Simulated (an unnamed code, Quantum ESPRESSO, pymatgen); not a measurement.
# ZnF2: is the PBE cell converged?, part 2 of 2

The experiment: a structure determination of ZnF2 (doi:10.1107/S0108768100017353, 2001; from the Crystallography Open Database) gives coordinates of symmetry P4_2/mnm and, in the standard setting, a = 4.7038 Å, c = 3.1336 Å, at 293 K. Of 2 other database entries left by a screen for date, conditions and known doubts (one for each paper, copies merged, outliers from papers on other subjects dropped), 2 agree within 0.3 % on the edges; their volumes differ by 0.0 to +0.1 %. The calculations give a static lattice, without the thermal and zero-point expansion that the measured cell holds, so a cell somewhat smaller than measured can be the better one. Before PBE is judged against this, how far do numerical settings and the program move its result?

Plane-wave DFT relaxations.

So far. Step 4 (PBE, cutoff 600 eV): PBE, cutoff 600 eV: volume error +5.5 %, against +5.6 % for PBE; the edges move by 0.03 % at most. Step 5 (PBE, k-mesh 8×8×12): PBE, k-mesh 8×8×12: volume error +5.6 %, against +5.6 % for PBE; the edges move by 0.00 % at most.

## 6. PBE, norm-conserving

Level of this step: DFT, PBE, plane waves, norm-conserving default files, scalar-relativistic, no spin, cell and ions relaxed at zero pressure, no thermal or zero-point expansion (unnamed code).

Norm-conserving potentials replace PAW as a check on the core treatment; they need a much higher cutoff.

input.yaml

```yaml
crystal:
  lattice:
    - [4.7038, 0.0, 0.0]
    - [0.0, 4.7038, 0.0]
    - [0.0, 0.0, 3.1336]
  atoms:
    - { symbol: Zn, position: [0.0, 0.0, 0.0] }
    - { symbol: Zn, position: [0.5, 0.5, 0.5] }
    - { symbol: F, position: [0.3035, 0.3035, 0.0] }
    - { symbol: F, position: [0.1965, 0.8035, 0.5] }
    - { symbol: F, position: [0.6965, 0.6965, 0.0] }
    - { symbol: F, position: [0.8035, 0.1965, 0.5] }
kpoints:
  mp_grid: { grid: [6, 6, 9] }
scf:
  occupations: { method: fermi_dirac, width: 0.05 }
hamiltonian:
  xc: pbe
  pseudopotentials: { kind: nc }
relax:
  f_tol: 0.01
  max_steps: 60
  cell: { stress_tol: 0.02 }
output:
  forces: true
  stress: true
```

Command:

```console
dft run input.yaml --threads 4 --pin off --max-ram 10240MiB --backend cpu --events-out ev --progress --plain --runs-dir out
```

Numbers of over 12 decimals in the logs are rounded to 6 here.

The log of the run:

```text
[...]
Crystal: 6 atoms, lattice volume = 69.333 Å³
Basis set: ecut = 1320 eV, 7563 PW (Γ), exchange–correlation on 120×120×80 points (8 copies of the dense FFT grid, shifted against one another)
Bands: 41, of which v1, the nominal top of the filled ones, is band 34 counted from 1 (33 counted from 0)
Symmetry: 16 space group operations
[...]
k-points: 50 of 324
[...]
cell:  # Å, volume = 72.9726 Å³
    - [4.795765, 0, 0.0]
    - [0, 4.795765, 0.0]
    - [0.0, 0.0, 3.172809]
  atoms:
    - { symbol: Zn, position: [0, 0, 0.0] }
    - { symbol: Zn, position: [0.5, 0.5, 0.5] }
    - { symbol: F, position: [0.304371, 0.304371, 0.0] }
    - { symbol: F, position: [0.195629, 0.804371, 0.5] }
    - { symbol: F, position: [0.695629, 0.695629, 0.0] }
    - { symbol: F, position: [0.804371, 0.195629, 0.5] }
[key lines of the parts left out:]
SCF converged after 9 iterations
Free energy (F): -14112.172269 eV
Fermi energy:    6.390708 eV
P = ⅓ Tr σ = 0.0045 GPa (0.045 kbar)
```

Elapsed: 59 s, on 4 threads of Arm Neoverse V2, shared host; peak memory 0.93 GiB; 3.9 min of CPU time.

Conventional cell: a = 4.7958 Å (+1.96 %), c = 3.1728 Å (+1.25 %); volume 12.162 Å³ an atom.

PBE, norm-conserving: volume error +5.2 %, against +5.6 % for PBE; the edges move by 0.11 % at most.

## 7. PBE (QE, GBRV)

Another program, Quantum ESPRESSO, with other potentials tests how much of the PBE result belongs to the implementation.

pw.in

```
&control
  calculation = 'vc-relax'
  pseudo_dir = './'
  outdir = './tmp'
  disk_io = 'none'
  tstress = .true.
  tprnfor = .true.
  forc_conv_thr = 3.89e-04
  etot_conv_thr = 1.0e-4
  nstep = 60
/
&system
  ibrav = 0
  nat = 6
  ntyp = 2
  ecutwfc = 40
  ecutrho = 240
  occupations = 'smearing'
  smearing = 'fd'
  degauss = 0.00367
/
&electrons
  conv_thr = 3.0e-08
  mixing_beta = 0.4
  electron_maxstep = 120
/
&ions
/
&cell
  press_conv_thr = 0.15
/
ATOMIC_SPECIES
  Zn 65.380 zn_pbe_v1.uspp.F.UPF
  F 18.998 f_pbe_v1.4.uspp.F.UPF
CELL_PARAMETERS angstrom
  4.70380000 0.00000000 0.00000000
  0.00000000 4.70380000 0.00000000
  0.00000000 0.00000000 3.13360000
ATOMIC_POSITIONS crystal
  Zn 0.00000000 0.00000000 0.00000000
  Zn 0.50000000 0.50000000 0.50000000
  F 0.30350000 0.30350000 0.00000000
  F 0.19650000 0.80350000 0.50000000
  F 0.69650000 0.69650000 0.00000000
  F 0.80350000 0.19650000 0.50000000
K_POINTS automatic
  6 6 9 0 0 0
```

Command:

```console
OMP_NUM_THREADS=1 mpirun -n 4 pw.x -nk 4 -in pw.in > pw.x.log
```

The log of the run:

```text
Program PWSCF v.7.5 starts

     This program is part of the open-source Quantum ESPRESSO suite
     for quantum simulation of materials; please cite
         "P. Giannozzi et al., J. Phys.:Condens. Matter 21 395502 (2009);
         "P. Giannozzi et al., J. Phys.:Condens. Matter 29 465901 (2017);
         "P. Giannozzi et al., J. Chem. Phys. 152 154105 (2020);
          URL
     in publications or presentations arising from this work. More details at

[...]
0.00000000   0.00003046   0.00000000            0.00        4.48        0.00
   0.00000000   0.00000000   0.00002753            0.00        0.00        4.05

     Message from routine punch:
     Nothing written, as per user request (disk_io='none')

     [... timings left out ...]
=------------------------------------------------------------------------------=
   JOB DONE.
=------------------------------------------------------------------------------=
[key lines of the parts left out:]
!    total energy              =   -1117.95373050 Ry
the Fermi energy is     5.7100 ev
convergence has been achieved in  11 iterations
```

Conventional cell: a = 4.7825 Å (+1.67 %), c = 3.1787 Å (+1.44 %); volume 12.118 Å³ an atom.

The last calculation, on a fresh basis, leaves +0.43 GPa. That residue limits the comparison, and a cutoff test may show a larger error.

PBE (QE, GBRV): volume error +4.9 %, against +5.6 % for PBE; the edges move by 0.39 % at most, and its residual pressure of +0.43 GPa accounts for much of that.

## 8. All runs together

```
                 run  Δa (%)  Δc (%)     c/a  ΔV (%)  largest atom shift from the start (Å)  wall time
                 PBE   +2.07   +1.32  0.6613    +5.6                                  0.006       17 s
  PBE, cutoff 300 eV   +1.96   +1.24  0.6615    +5.3                                  0.012       36 s
  PBE, cutoff 600 eV   +2.06   +1.29  0.6611    +5.5                                  0.006       15 s
  PBE, k-mesh 8×8×12   +2.07   +1.32  0.6613    +5.6                                  0.006       27 s
PBE, norm-conserving   +1.96   +1.25  0.6616    +5.2                                  0.006       59 s
      PBE (QE, GBRV)   +1.67   +1.44  0.6646    +4.9                                  0.003          -
```

The measured c/a is 0.6662. Shifts are changes of fractional coordinates times the final cell. The unnamed code times are on 4 threads of Arm Neoverse V2, shared host.

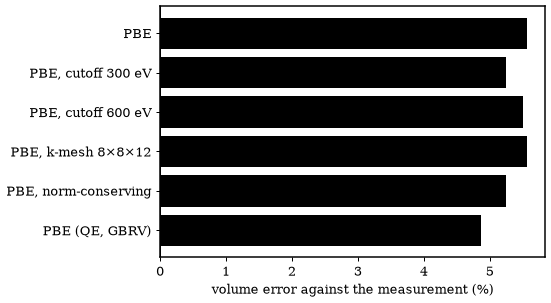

Volume error of each run; bars to the left are cells smaller than measured.

## 9. Results

| Item | Value |
| --- | --- |
| measured volume | 11.556 Å³ an atom |
| PBE, base settings | 12.198 Å³ an atom (+5.6 %) |
| range over the runs of the table | +4.9 to +5.6 % |

Among the runs of the table, settings and programs move the PBE volume by 0.7 points at most (PBE (QE, GBRV)) and single edges by 0.40 %, against a volume error of +5.6 % in the base run. A denser mesh and a higher cutoff move no edge by more than 0.04 %. Across programs and their potentials the volume differs by -0.7 points (PBE (QE, GBRV)); their own cutoffs and meshes weren't tested, so this compares set-ups and not programs. For PBE (QE, GBRV), its residual pressure of +0.43 GPa accounts for much of that. Thermal and zero-point motion add to the measured volume, from a few tenths of a percent in stiff or open networks to a few percent in soft salts, soft metals and crystals of the lightest elements. A static lattice lacks it, so the fair target lies below the measured volume, by an amount that wasn't calculated. The series held 18 more runs that this account leaves out, of which 6 used unsound settings on purpose. Their results may lie outside the ranges given here.

[Logs are printed without paths, hosts, clocks, repeated set-up lines and the standing remarks that a program may print on its own settings, such as how far it seeks lower states.]

[Hosts, paths, dates, database ids (printed as entryN), source tags and the programs' standing remarks are cut or masked in the printed files.]

[Quantum ESPRESSO's closing line is left out.]
